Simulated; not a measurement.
**Al_N (0) in a 72-atom cell of AlN (P6_3mc)**

How does the lattice of AlN (P6_3mc) respond to Al_N at charge 0, and which states lie at the filling edge? The model is a cell of 72 host atoms with 1 N taken out and 1 Al put in.

Method: plane-wave PAW DFT, r2SCAN; relaxation and single points of a defect supercell.

## Step 1: Starting point

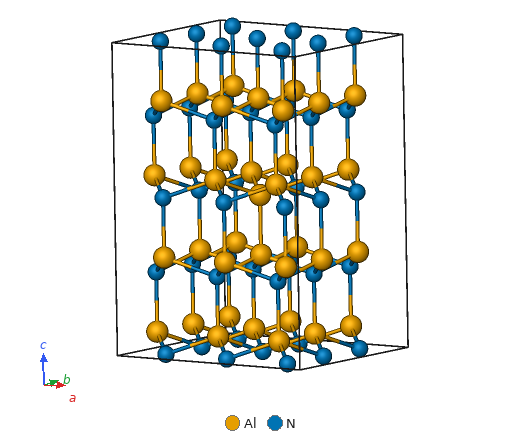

Start, viewed from a free direction; aluminium orange, nitrogen blue. Some periodic images of atoms are drawn too.

The cell holds 72 atoms: 37 Al and 35 N. Cell: a = 9.320 Å, b = 9.320 Å, c = 9.956 Å, α = 90.0°, β = 90.0°, γ = 120.0°. It derives from AlN (space group P6_3mc). Nearest the centre at fractional (0.556, 0.444, 0.440): Al35 at 0.00 Å, Al26 at 1.89 Å, Al58 at 1.89 Å, Al34 at 1.89 Å, Al33 at 1.90 Å, N28 at 3.07 Å, N32 at 3.07 Å, N60 at 3.07 Å.

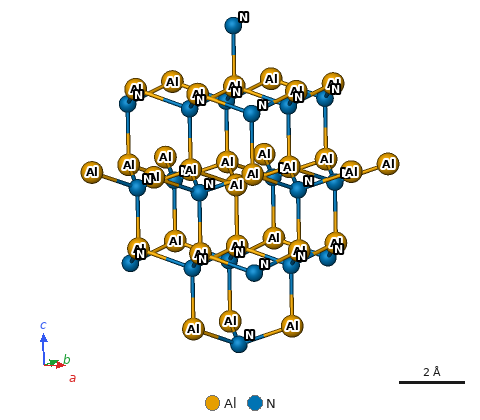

The atoms within 5 Å of the centre.

Coordinates:

```xyz
72
Lattice="9.3196 0.0000 0.0000 -4.6598 8.0710 0.0000 0.0000 0.0000 9.9565" Properties=species:S:1:pos:R:3 pbc="T T T"
Al    1.5533    0.8968    2.4852
Al    0.0000    1.7936    4.9743
N     1.5533    0.8968    4.3848
N     0.0000    1.7936    1.8957
Al    1.5533    0.8968    7.4634
Al    0.0000    1.7936    9.9525
N     1.5533    0.8968    9.3631
N     0.0000    1.7936    6.8739
Al    0.0000    3.5871    2.4852
Al   -1.5533    4.4839    4.9743
N     0.0000    3.5871    4.3848
N    -1.5533    4.4839    1.8957
Al    0.0000    3.5871    7.4634
Al   -1.5533    4.4839    9.9525
N     0.0000    3.5871    9.3631
N    -1.5533    4.4839    6.8739
Al   -1.5533    6.2774    2.4852
Al   -3.1065    7.1742    4.9743
N    -1.5533    6.2774    4.3848
N    -3.1065    7.1742    1.8957
Al   -1.5533    6.2774    7.4634
Al   -3.1065    7.1742    9.9525
N    -1.5533    6.2774    9.3631
N    -3.1065    7.1742    6.8739
Al    4.6598    0.8968    2.4852
Al    3.1065    1.7936    4.9743
N     4.6598    0.8968    4.3848
N     3.1065    1.7936    1.8957
Al    4.6598    0.8968    7.4634
Al    3.1065    1.7936    9.9525
N     4.6598    0.8968    9.3631
N     3.1065    1.7936    6.8739
Al    3.1065    3.5871    2.4852
Al    1.5533    4.4839    4.9743
Al    3.1065    3.5871    4.3848
N     1.5533    4.4839    1.8957
Al    3.1065    3.5871    7.4634
Al    1.5533    4.4839    9.9525
N     3.1065    3.5871    9.3631
N     1.5533    4.4839    6.8739
Al    1.5533    6.2774    2.4852
Al    0.0000    7.1742    4.9743
N     1.5533    6.2774    4.3848
N     0.0000    7.1742    1.8957
Al    1.5533    6.2774    7.4634
Al    0.0000    7.1742    9.9525
N     1.5533    6.2774    9.3631
N     0.0000    7.1742    6.8739
Al    7.7663    0.8968    2.4852
Al    6.2130    1.7936    4.9743
N     7.7663    0.8968    4.3848
N     6.2130    1.7936    1.8957
Al    7.7663    0.8968    7.4634
Al    6.2130    1.7936    9.9525
N     7.7663    0.8968    9.3631
N     6.2130    1.7936    6.8739
Al    6.2130    3.5871    2.4852
Al    4.6598    4.4839    4.9743
N     6.2130    3.5871    4.3848
N     4.6598    4.4839    1.8957
Al    6.2130    3.5871    7.4634
Al    4.6598    4.4839    9.9525
N     6.2130    3.5871    9.3631
N     4.6598    4.4839    6.8739
Al    4.6598    6.2774    2.4852
Al    3.1065    7.1742    4.9743
N     4.6598    6.2774    4.3848
N     3.1065    7.1742    1.8957
Al    4.6598    6.2774    7.4634
Al    3.1065    7.1742    9.9525
N     4.6598    6.2774    9.3631
N     3.1065    7.1742    6.8739
```

Screening for the image-charge correction: ε∞ = (4.49, 4.49, 4.72), ε0 = (8.15, 8.15, 9.65), computed on the host (DFPT, PBEsol, on the r2SCAN cell), and a cell off the functional's own equilibrium shifts the ionic part.

The cell's shortest repeat is 9.3 Å.

## Step 2: Geometry, r2SCAN

Random displacements of about 0.05 Å break the site symmetry at the start, so that the relaxation can reach a distorted minimum if there is one. Forces are taken at one point at (¼, ¼, ¼).

A first try with fixed occupations did not converge (80 cycles in all, 71 s). This run has a Fermi–Dirac width of 0.01 eV.

File q0.relax_smeared/input.yaml:

```yaml
crystal:
  lattice:
    - [3.10652185, 3.0e-08, 0.0]
    - [-1.55326095, 2.69032682, 0.0]
    - [0.0, 0.0, 4.97823886]
  atoms:
    - { symbol: Al, position: [0.66666667, 0.33333333, 0.49920333] }
    - { symbol: Al, position: [0.33333333, 0.66666667, 0.99920333] }
    - { symbol: "N", position: [0.66666667, 0.33333333, 0.88079667] }
    - { symbol: "N", position: [0.33333333, 0.66666667, 0.38079667] }
  supercell: [3, 3, 2]
  defects: [{ substitution: { at: 34, symbol: Al } }]
basis:
  ecutwfc: 500
  xc_grid: 2
hamiltonian:
  xc: r2scan
  pseudopotentials: { kind: paw, paw: { folder: soft_1 } }
kpoints:
  mp_grid: { grid: [1, 1, 1], shift: [0.25, 0.25, 0.25] }
scf:
  occupations: { method: fermi_dirac, width: 0.01 }
  max_iter: 80
output:
  forces: true
  charged_corrections: { epsilon: [4.49, 4.49, 4.72], static_epsilon: [8.15, 8.15, 9.65] }
relax:
  f_tol: 0.02
  max_steps: 80
  random_displacement: { amplitude: 0.05, seed: 270 }
checkpoint:
  write: "../q0.relax_smeared.run"
  compress: false
  write_wavefunctions: true
  write_every: 100000
```

On the command line:

```bash
$ dft run input.yaml --threads 4 --pin off --max-ram 7536MiB --backend cpu --events-out ev --progress --plain --runs-dir out
```

Numbers of over 12 decimals in the logs are rounded to 6 here.

The program printed:

```text
[... repeated set-up lines and file paths are left out, and long positions are rounded to six places ...]
Engine: dft, aarch64-unknown-linux-gnu
Pseudopotentials: kind: paw
Pseudopotential: Al, paw, valence charge 3, recommended cutoff 500 eV (meta_gga), soft_1/Al.paw
Pseudopotential: N, paw, valence charge 5, recommended cutoff 500 eV (meta_gga), soft_1/N.paw
Functional definition: r2SCAN
  parameter k0 = 0.174
  parameter k1 = 0.065
  parameter a1 = 4.9479
  exchange = r2scan_x(k0 = k0, k1 = k1, a1 = a1)
  correlation = r2scan_c
Crystal: 72 atoms, lattice volume = 748.907 Å³
Basis set: ecut = 500 eV, 18913 PW (Γ), exchange–correlation on 144×144×150 points (8 copies of the dense FFT grid, shifted against one another)
Bands: 215, of which v1, the nominal top of the filled ones, is band 143 counted from 1 (142 counted from 0)
Symmetry: 1 space group operations
k-points: 1
Non-local potential: Al, projectors of the file, l = 0: 2, l = 1: 2, l = 2: 1
Non-local potential: N, projectors of the file, l = 0: 2, l = 1: 2, l = 2: 1
PAW form: soft (Blöchl's): semilocal exchange-correlation on the pseudo side does not see the compensation charge
PAW frozen core: Al, regenerated for the run's functional (the file was generated under x = pbe(κ = 0.804, μ = 0.219515), c = pbe(β = 0.066725))
PAW frozen core: N, regenerated for the run's functional (the file was generated under x = pbe(κ = 0.804, μ = 0.219515), c = pbe(β = 0.066725))
PAW one-centre angular grid: Al, 302 points (default); XC on 160 Gauss nodes
PAW one-centre angular grid: N, 302 points (default); XC on 160 Gauss nodes
Initial density: superposition of atomic densities (chi_scale 0.1, normalization cell, long waves kept (reshape's long-wave potential 0.34 eV rms))
Initial wavefunctions: pseudopotential atomic-orbital guess
Functional: x = r2scan, c = r2scan; τ floored in thin density (d = 2e-4 eV/Å³)
SCF iter   1: F=—  HF=-33593.543627 eV  |F-HF|=—  |Δ(HF+E_count)|=         —  Δρ=1.30e-1  dr2=1.61e2  dr2_τ=1.82e1  ethr=3.10e-3  ⟨swp⟩=6.0  Hψ=928  notcnv=0  defer=30
preconditioner: auto → Resta (q_TF=auto, 2.324 Å⁻¹)  ε∞=3.4  [insulator: Δε(μ)=0.285 eV  Ē_g=14.836 eV  σ=0.010 eV  W_gap=1.00  n_scr=144 (ndim 8)  ℏωp=22.9 eV  f_vac=0.000  D(μ)=0.00/eV (n_scr^D=0)  ε∞_Penn≈3.4]
SCF iter   2: F=—  HF=-33554.617195 eV  |F-HF|=—  |Δ(HF+E_count)|=    3.89e1  Δρ=4.67e-2  dr2=1.41e1  dr2_τ=3.39e0  ethr=3.10e-3  ⟨swp⟩=4.0  Hψ=490  notcnv=0  defer=65
SCF iter   3: F=—  HF=-33557.566674 eV  |F-HF|=—  |Δ(HF+E_count)|=    2.95e0  Δρ=2.46e-2  dr2=3.80e0  dr2_τ=1.80e-1  ethr=3.10e-3  ⟨swp⟩=4.0  Hψ=466  notcnv=0  defer=63
SCF iter   4: F=—  HF=-33558.475700 eV  |F-HF|=—  |Δ(HF+E_count)|=   9.09e-1  Δρ=1.73e-2  dr2=3.27e0  dr2_τ=1.43e-1  ethr=1.33e-3  ⟨swp⟩=4.0  Hψ=372  notcnv=0  defer=63
SCF iter   5: F=—  HF=-33557.933028 eV  |F-HF|=—  |Δ(HF+E_count)|=   5.43e-1  Δρ=8.79e-3  dr2=8.31e-1  dr2_τ=8.18e-3  ethr=1.14e-3  ⟨swp⟩=4.0  Hψ=270  notcnv=0  defer=63
SCF iter   6: F=—  HF=-33557.858279 eV  |F-HF|=—  |Δ(HF+E_count)|=   7.47e-2  Δρ=1.07e-2  dr2=1.33e0  dr2_τ=2.20e-2  ethr=2.90e-4  ⟨swp⟩=2.0  Hψ=259  notcnv=0  defer=63
SCF iter   7: F=—  HF=-33557.813948 eV  |F-HF|=—  |Δ(HF+E_count)|=   4.43e-2  Δρ=5.13e-3  dr2=3.02e-1  dr2_τ=4.74e-3  ethr=2.90e-4  ⟨swp⟩=2.0  Hψ=159  notcnv=0  defer=63
SCF iter   8: F=—  HF=-33557.806166 eV  |F-HF|=—  |Δ(HF+E_count)|=   7.78e-3  Δρ=2.58e-3  dr2=7.33e-2  dr2_τ=1.34e-3  ethr=1.06e-4  ⟨swp⟩=2.0  Hψ=160  notcnv=0  defer=63
SCF iter   9: F=—  HF=-33557.801828 eV  |F-HF|=—  |Δ(HF+E_count)|=   4.34e-3  Δρ=1.68e-3  dr2=3.24e-2  dr2_τ=2.91e-4  ethr=2.56e-5  ⟨swp⟩=2.0  Hψ=154  notcnv=0  defer=63
SCF iter  10: F=—  HF=-33557.805531 eV  |F-HF|=—  |Δ(HF+E_count)|=   3.70e-3  Δρ=4.04e-3  dr2=1.88e-1  dr2_τ=2.04e-3  ethr=1.13e-5  ⟨swp⟩=3.0  Hψ=276  notcnv=0  defer=63  recentre
SCF iter  11: F=—  HF=-33557.799238 eV  |F-HF|=—  |Δ(HF+E_count)|=   6.29e-3  Δρ=1.40e-3  dr2=2.29e-2  dr2_τ=2.81e-4  ethr=1.13e-5  ⟨swp⟩=2.0  Hψ=159  notcnv=0  defer=63
SCF iter  12: F=—  HF=-33557.798921 eV  |F-HF|=—  |Δ(HF+E_count)|=   3.17e-4  Δρ=1.28e-3  dr2=1.87e-2  dr2_τ=2.42e-4  ethr=7.99e-6  ⟨swp⟩=2.0  Hψ=160  notcnv=0  defer=63
SCF iter  13: F=—  HF=-33557.798336 eV  |F-HF|=—  |Δ(HF+E_count)|=   5.86e-4  Δρ=2.98e-4  dr2=1.00e-3  dr2_τ=4.64e-5  ethr=6.54e-6  ⟨swp⟩=1.0  Hψ=152  notcnv=0  defer=63
SCF iter  14: F=—  HF=-33557.797860 eV  |F-HF|=—  |Δ(HF+E_count)|=   4.75e-4  Δρ=2.26e-4  dr2=5.55e-4  dr2_τ=6.69e-6  ethr=3.50e-7  ⟨swp⟩=2.0  Hψ=216  notcnv=0  defer=63
SCF iter  15: F=—  HF=-33557.797845 eV  |F-HF|=—  |Δ(HF+E_count)|=   1.48e-5  Δρ=1.55e-4  dr2=2.72e-4  dr2_τ=4.92e-6  ethr=1.94e-7  ⟨swp⟩=2.0  Hψ=153  notcnv=0  defer=63
SCF iter  16: F=—  HF=-33557.797846 eV  |F-HF|=—  |Δ(HF+E_count)|=   5.79e-7  Δρ=1.18e-4  dr2=1.58e-4  dr2_τ=1.07e-6  ethr=9.52e-8  ⟨swp⟩=1.0  Hψ=152  notcnv=0  defer=63
SCF iter  17: F=—  HF=-33557.797840 eV  |F-HF|=—  |Δ(HF+E_count)|=   5.62e-6  Δρ=3.67e-5  dr2=1.38e-5  dr2_τ=1.49e-7  ethr=5.53e-8  ⟨swp⟩=1.0  Hψ=152  notcnv=0  defer=63
SCF iter  18: F=-33557.797838 eV  HF=-33557.797840 eV  |F-HF|=2.14e-6  |Δ(HF+E_count)|=   1.30e-8  Δρ=1.78e-5  dr2=3.51e-6  dr2_τ=3.08e-8  ethr=3.50e-9  ⟨swp⟩=3.0  Hψ=471  notcnv=0
SCF 1 converged in 18 iterations: F = -33557.797838 eV  dr2 = 3.51e-6
  greatest PAW one-centre occupation: 0.804 electrons in one spin orbital (limit 2), on the N atom at site 63 (counted from 0), in its partial waves of l = 0
relax step   1: F+E_penalty+E_count = -33557.79783825 eV  Δ(F+E_penalty+E_count) = +0.000e0 eV  max|allowed force component| = 1.208e1 eV/Å  Δτ_max = 0.0000 Å  (18 SCF iters, dr2 threshold 1.00e-5 eV, accepted)
[... the SCF cycles and remarks between the steps are left out from here to the last step ...]
relax step   2: F+E_penalty+E_count = -33565.34798788 eV  Δ(F+E_penalty+E_count) = -7.550e0 eV  max|allowed force component| = 4.797e0 eV/Å  Δτ_max = 0.1949 Å  (13 SCF iters, dr2 threshold 1.00e-4 eV, accepted)
relax step   3: F+E_penalty+E_count = -33568.41688667 eV  Δ(F+E_penalty+E_count) = -3.069e0 eV  max|allowed force component| = 1.128e0 eV/Å  Δτ_max = 0.1966 Å  (8 SCF iters, dr2 threshold 1.00e-4 eV, accepted)
relax step   4: F+E_penalty+E_count = -33568.82388765 eV  Δ(F+E_penalty+E_count) = -4.070e-1 eV  max|allowed force component| = 7.059e-1 eV/Å  Δτ_max = 0.2000 Å  (6 SCF iters, dr2 threshold 7.96e-5 eV, accepted)
relax step   5: F+E_penalty+E_count = -33568.98740700 eV  Δ(F+E_penalty+E_count) = -1.635e-1 eV  max|allowed force component| = 4.123e-1 eV/Å  Δτ_max = 0.0540 Å  (5 SCF iters, dr2 threshold 3.11e-5 eV, accepted)
[...]
relax step  24: F+E_penalty+E_count = -33569.22184254 eV  Δ(F+E_penalty+E_count) = -1.018e-2 eV  max|allowed force component| = 3.162e-1 eV/Å  Δτ_max = 0.0605 Å  (5 SCF iters, dr2 threshold 1.00e-4 eV, accepted)
relax step  25: F+E_penalty+E_count = -33569.25350558 eV  Δ(F+E_penalty+E_count) = -3.166e-2 eV  max|allowed force component| = 1.444e-1 eV/Å  Δτ_max = 0.0308 Å  (4 SCF iters, dr2 threshold 6.98e-5 eV, accepted)
relax step  26: F+E_penalty+E_count = -33569.27268918 eV  Δ(F+E_penalty+E_count) = -1.918e-2 eV  max|allowed force component| = 1.906e-1 eV/Å  Δτ_max = 0.1021 Å  (6 SCF iters, dr2 threshold 4.35e-6 eV, accepted)
relax step  27: F+E_penalty+E_count = -33569.29589180 eV  Δ(F+E_penalty+E_count) = -2.320e-2 eV  max|allowed force component| = 1.939e-1 eV/Å  Δτ_max = 0.1219 Å  (6 SCF iters, dr2 threshold 7.57e-6 eV, accepted)
relax step  28: F+E_penalty+E_count = -33569.14535801 eV  Δ(F+E_penalty+E_count) = +1.505e-1 eV  max|allowed force component| = 6.713e-1 eV/Å  Δτ_max = 0.2000 Å  (6 SCF iters, dr2 threshold 3.76e-5 eV, rejected (line search))
relax step  29: F+E_penalty+E_count = -33569.32718342 eV  Δ(F+E_penalty+E_count) = -3.129e-2 eV  max|allowed force component| = 8.120e-2 eV/Å  Δτ_max = 0.0976 Å  (8 SCF iters, accepted)
relax step  30: F+E_penalty+E_count = -33569.32642451 eV  Δ(F+E_penalty+E_count) = +7.589e-4 eV  max|allowed force component| = 1.671e-1 eV/Å  Δτ_max = 0.0836 Å  (7 SCF iters, dr2 threshold 1.16e-6 eV, rejected (line search))
relax step  31: F+E_penalty+E_count = -33569.33246364 eV  Δ(F+E_penalty+E_count) = -5.280e-3 eV  max|allowed force component| = 3.762e-2 eV/Å  Δτ_max = 0.0411 Å  (7 SCF iters, accepted)
relax step  32: F+E_penalty+E_count = -33569.30744343 eV  Δ(F+E_penalty+E_count) = +2.502e-2 eV  max|allowed force component| = 3.028e-1 eV/Å  Δτ_max = 0.0500 Å  (7 SCF iters, rejected (line search))
relax step  33: F+E_penalty+E_count = -33569.33334472 eV  Δ(F+E_penalty+E_count) = -8.811e-4 eV  max|allowed force component| = 4.120e-2 eV/Å  Δτ_max = 0.0244 Å  (7 SCF iters, accepted)
relax step  34: F+E_penalty+E_count = -33569.33214590 eV  Δ(F+E_penalty+E_count) = +1.199e-3 eV  max|allowed force component| = 1.407e-1 eV/Å  Δτ_max = 0.0119 Å  (6 SCF iters, rejected (line search))
SCF iter   1: F=—  HF=-33569.334538 eV  |F-HF|=—  |Δ(HF+E_count)|=         —  Δρ=3.87e-4  dr2=1.67e-3  dr2_τ=3.14e-3  ethr=4.84e-6  ⟨swp⟩=5.0  Hψ=609  notcnv=0  defer=63
SCF iter   2: F=—  HF=-33569.334261 eV  |F-HF|=—  |Δ(HF+E_count)|=   2.77e-4  Δρ=2.05e-4  dr2=3.56e-4  dr2_τ=7.13e-6  ethr=5.85e-7  ⟨swp⟩=2.0  Hψ=251  notcnv=0  defer=63
SCF iter   3: F=—  HF=-33569.334199 eV  |F-HF|=—  |Δ(HF+E_count)|=   6.18e-5  Δρ=5.77e-5  dr2=2.47e-5  dr2_τ=2.92e-6  ethr=1.25e-7  ⟨swp⟩=2.0  Hψ=260  notcnv=0  defer=63
SCF iter   4: F=—  HF=-33569.333699 eV  |F-HF|=—  |Δ(HF+E_count)|=   5.00e-4  Δρ=1.92e-5  dr2=2.60e-6  dr2_τ=2.83e-7  ethr=8.64e-9  ⟨swp⟩=2.0  Hψ=283  notcnv=0  defer=63
SCF iter   5: F=—  HF=-33569.333699 eV  |F-HF|=—  |Δ(HF+E_count)|=   5.16e-7  Δρ=6.63e-6  dr2=3.03e-7  dr2_τ=4.64e-8  ethr=9.10e-10  ⟨swp⟩=2.0  Hψ=294  notcnv=0  defer=63
SCF iter   6: F=-33569.333699 eV  HF=-33569.333699 eV  |F-HF|=7.95e-9  |Δ(HF+E_count)|=   4.96e-8  Δρ=2.03e-6  dr2=2.98e-8  dr2_τ=4.51e-9  ethr=3.50e-11  ⟨swp⟩=4.0  Hψ=507  notcnv=0
SCF 35 converged in 6 iterations: F = -33569.333699 eV  dr2 = 2.98e-8
relax step  35: F+E_penalty+E_count = -33569.33369928 eV  Δ(F+E_penalty+E_count) = -3.546e-4 eV  max|allowed force component| = 1.330e-2 eV/Å  Δτ_max = 0.0033 Å  (6 SCF iters, accepted)
NSCF: frozen V_eff on 1 k-points
the band table was solved once a step of the walk had ended and its energy, with any forces and stress, was formed, with the checks that follow a solve (1011 applications of the Hamiltonian). They found nothing against the state; [...]
iter 1 solved again at ethr=1.05e-11 eV; its pass at ethr=3.10e-3 eV (dr2=2.99e-8 eV) is discarded
SCF iter   1: F=—  HF=-33569.333699 eV  |F-HF|=—  |Δ(HF+E_count)|=         —  Δρ=2.03e-6  dr2=2.98e-8  dr2_τ=4.50e-9  ethr=1.05e-11  ⟨swp⟩=1.0  Hψ=600  notcnv=0
SCF iter   2: F=-33569.333699 eV  HF=-33569.333699 eV  |F-HF|=3.33e-9  |Δ(HF+E_count)|=   1.72e-9  Δρ=8.69e-7  dr2=4.73e-9  dr2_τ=7.62e-10  ethr=1.04e-11  ⟨swp⟩=3.0  Hψ=496  notcnv=0
SCF 36 converged in 2 iterations: F = -33569.333699 eV  dr2 = 4.73e-9
NSCF: frozen V_eff on 1 k-points
the band table was solved once a step of the walk had ended and its energy, with any forces and stress, was formed, with the checks that follow a solve (773 applications of the Hamiltonian). They found nothing against the state; [...]
SCF converged after 2 iterations
Free energy (F): -33569.333699 eV
Harris-Foulkes:  -33569.333699 eV  (|F-HF|=3.33e-9)
Internal energy: -33569.333699 eV  (E = F + TS)
E sigma→0 (E₀):  -33569.333699 eV
Fermi energy:    10.419346 eV
--- Per-component energies (eV) ---
  E_band       = 446.409507
  E_kinetic    = 5591.393104
  E_local      = -7552.479962  (includes V_loc(G=0)·N_el)
  E_nonlocal   = 1554.469535
  E_hartree    = 2850.385338
  E_xc         = -3448.142469
  E_vxc        = -4199.232304  (∫ρ·V_xc dr)
  E_paw        = -22127.899916  (= ΣΔE_a)
  E_vpaw       = -871.564367  (= ΣTr[D̂ρ^β])
  E_aug_tail   = 0.000288  (compensation charges beyond the density's cutoff)
  E_vtau       = 223.052750  (kinetic-family band-sum trace: ∫τ·v_τ [+ j·A + Jᵃ·Aᵃ] dr)
  E_ewald      = -10433.800850
  E_core_change = -3.258768  (= ΣΔE_core)
  E_smearing   = -0.000000  (= −TS)
  E_closure    = 0.000000  (closes the sum)
  Σ components = -33569.333699   (vs F -33569.333699, Δ=0.00e0)
--- Forces (eV/Å), atoms counted from 1 ---
  atom   1  Al    -0.00447233     0.00267706    -0.00128432
  atom   2  Al    -0.00681313     0.00194869    -0.00077473
  [... 23 atoms left out ...]
  atom  26  Al     0.00044944     0.00571646     0.00064011
  [... 1 atom left out ...]
  atom  28  N     -0.00102142     0.00354543    -0.00524909
  [... 3 atoms left out ...]
  atom  32  N      0.00148309     0.00098416     0.00368427
  atom  33  Al     0.00176641     0.00459185     0.00567471
  atom  34  Al     0.00284867     0.00874792    -0.00033670
  atom  35  Al     0.00369979    -0.00477143    -0.00554533
  [... 4 atoms left out ...]
  atom  40  N     -0.00389735     0.00505576    -0.00138365
  [... 17 atoms left out ...]
  atom  58  Al    -0.00239841     0.00226407    -0.00112141
  [... 1 atom left out ...]
  atom  60  N     -0.00624048     0.00005513    -0.00345756
  [... 3 atoms left out ...]
  atom  64  N      0.00045070     0.00147536     0.00595293
  [... 8 atoms left out ...]
  max |Σ_I F_I| component: 1.26e-3 eV/Å
--- Band table (eV) ---
  k-point 0: bands = ["-8.8005", "-8.5044", "-8.4451", "-8.2553", [... 207 left out ...] "17.8674", "17.9942", "18.0108", "18.1506"]
--- Relaxed structure (35 steps of the walk, 28 accepted, 0 SCFs on fresh bases) ---
  F+E_penalty+E_count = -33569.33369928 eV   max|allowed force component| = 1.330e-2 eV/Å
  atoms:
    - { symbol: Al, position: [0.225342, 0.110783, 0.250528] }
    - { symbol: Al, position: [0.110338, 0.223803, 0.500359] }
    [... 23 atoms left out ...]
    - { symbol: Al, position: [0.425822, 0.208194, 0.501681] }
    [... 1 atom left out ...]
    - { symbol: N, position: [0.435764, 0.198080, 0.167595] }
    [... 3 atoms left out ...]
    - { symbol: N, position: [0.442373, 0.220898, 0.695568] }
    - { symbol: Al, position: [0.571695, 0.428191, 0.167800] }
    - { symbol: Al, position: [0.427348, 0.572224, 0.529586] }
    - { symbol: Al, position: [0.539210, 0.461961, 0.390672] }
    [... 4 atoms left out ...]
    - { symbol: N, position: [0.439094, 0.560767, 0.714056] }
    [... 17 atoms left out ...]
    - { symbol: Al, position: [0.792510, 0.574595, 0.501942] }
    [... 1 atom left out ...]
    - { symbol: N, position: [0.801903, 0.564183, 0.167596] }
    [... 3 atoms left out ...]
    - { symbol: N, position: [0.779337, 0.557781, 0.695824] }
    [... 8 atoms left out ...]
```

Elapsed: 6.8 min, on 4 threads of Arm Neoverse V1, shared host; peak memory 1.6 GiB; 26 min of CPU time.

(Part 1 of 2 ends here.)

[Logs are printed without paths, hosts, clocks, repeated set-up lines and the standing remarks that a program may print on its own settings, such as how far it seeks lower states.]

[Hosts, paths, dates, database ids (printed as entryN), source tags and the programs' standing remarks are cut or masked in the printed files.]

[A defect's name tells the site on which it was built; relaxed atoms can leave that site.]

[For some hosts the program warned that the k-mesh of the response run may be too coarse for force constants and the static dielectric constant; such warnings are not shown here.]
